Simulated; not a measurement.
# Atoms in PtSe₂

Sudovikovite (PtSe₂) in the trigonal space group P3̄m1; a = 3.741 Å and c = 4.761 Å. Cell and atoms were relaxed with LDA.

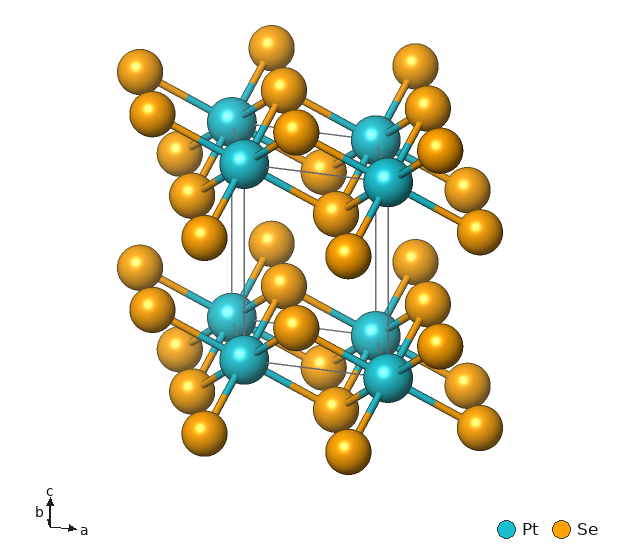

The frame is the conventional cell. Atoms beyond the cell are drawn where they complete the neighbours of those inside.

## Questions

1. How many Se atoms surround each Pt, and how are they arranged?
2. And seen from Se: to which atoms is it bound?
3. Which formula do these two numbers give?

## Answers

1. Six Se, at the corners of a distorted octahedron, 2.50 Å away.
2. To three Pt.
3. Each Pt has 6 bonds to Se and each Se has 3 to Pt, so there are 6/3 = 2 Se for each Pt: PtSe₂.

Run time: 7.7 s on 8 threads of Arm Neoverse V2, shared host (cell relaxation, LDA, PtSe2, 3 atoms, k-mesh 15×15×10, cutoff 420 eV).
